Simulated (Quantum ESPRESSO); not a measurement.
# Zone-centre vibrations of AgI

AgI (space group F4̄3m, No. 216), with a = 6.348 Å. The modes were computed with LDA in Quantum ESPRESSO (a plane-wave cutoff of 1061 eV and 6 × 6 × 6 k-points), at the computed lattice constants. Each line is drawn with a width of 4 cm⁻¹, chosen for the plot; the lines are those of transverse modes, and the longitudinal ones of polar modes lie higher.

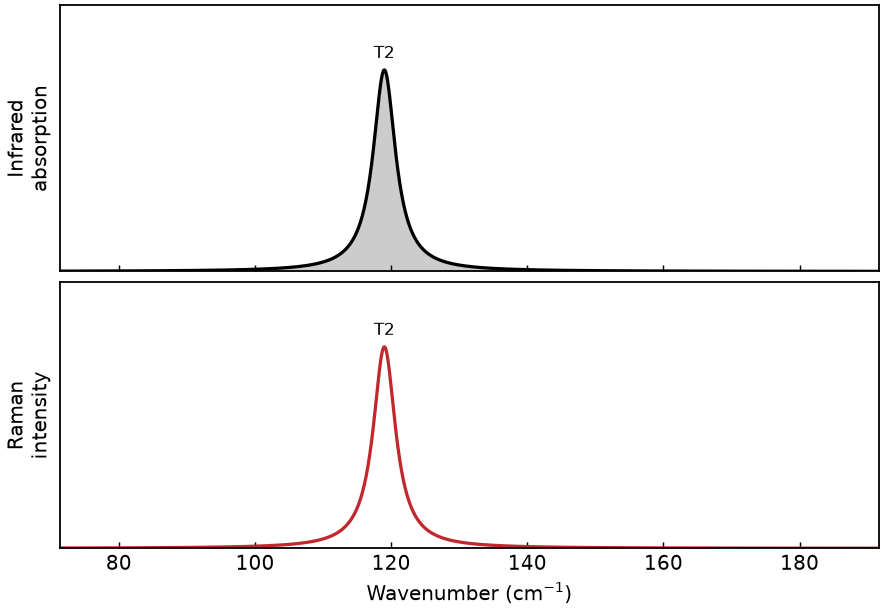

With two atoms in the primitive cell there are 3 optical modes. The two transverse ones lie at 119.0 cm⁻¹; the longitudinal one is lifted by its electric field. The crystal lacks a centre of inversion, which lets a mode appear in both spectra: 119 cm⁻¹.

Wall times in the study that this comes from, which may hold more runs than are used here (LDA, AgI, 2 atoms, k-mesh 6×6×6, cutoff 78 Ry), on shared hosts:

| program | run | hardware | wall time |
| --- | --- | --- | --- |
| Quantum ESPRESSO's pw.x | SCF | 4 MPI ranks of Arm Neoverse V2 | 5.7 s |
| Quantum ESPRESSO's ph.x | phonons by linear response | 4 MPI ranks of Arm Neoverse V2 | 7.8 min |
| Quantum ESPRESSO's dynmat.x | zone-centre modes, IR and Raman | 1 thread of Arm Neoverse V2 | 0.47 s |

Each time is that of one step. Some steps read the files of earlier runs, which need not all be listed here.

[This study's Quantum ESPRESSO runs used a patched development version (8.0dev).]
